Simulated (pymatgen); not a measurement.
# VO₂F: X-ray and neutron lines compared

VO₂F, orthorhombic, space group P2₁2₁2₁ (No. 19), with a = 5.063 Å, b = 5.113 Å and c = 8.425 Å (computed by DFT). The two patterns below are simulations from the same structure, for X-rays of 1.2398 Å and neutrons of 1.225 Å (without magnetic scattering). The axis d doesn’t depend on the wavelength, so lines of the same planes stand at the same place.

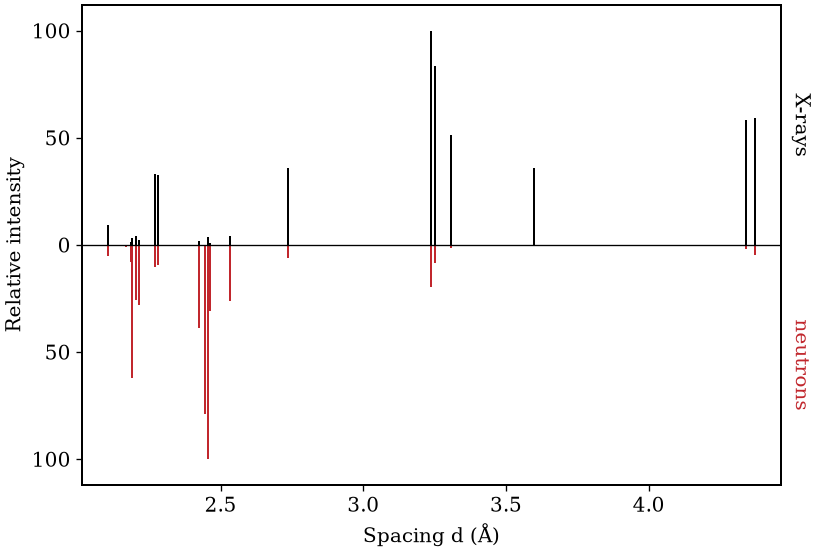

In the range that both cover, (102) (d = 3.238 Å) is the strongest line with X-rays and (103) (d = 2.456 Å) with neutrons. (103) goes from 4 % with X-rays to 100 % with neutrons. (102) goes from 100 % with X-rays to 20 % with neutrons. X-rays scatter from electrons, so V with 23 of them outweighs O with 8, and the atoms' scattering falls off towards small d. Neutrons scatter from nuclei, without such a fall-off, and with scattering lengths that have nothing to do with the number of electrons: −0.4 fm for V, 5.7 fm for F and 5.8 fm for O. The negative sign of V means a phase opposite to that of the other nuclei. Both patterns are scaled to their strongest line in the range shown; lines under about 0.5 % are missing. Whether VO₂F takes this structure at room conditions isn't tested here.

Wall times of the underlying runs (pymatgen, VO2F), all on 1 thread of Arm Neoverse N1, shared host:

| run | wall time |
| --- | --- |
| X-ray powder pattern | 2.6 s |
| neutron powder pattern | 2.6 s |
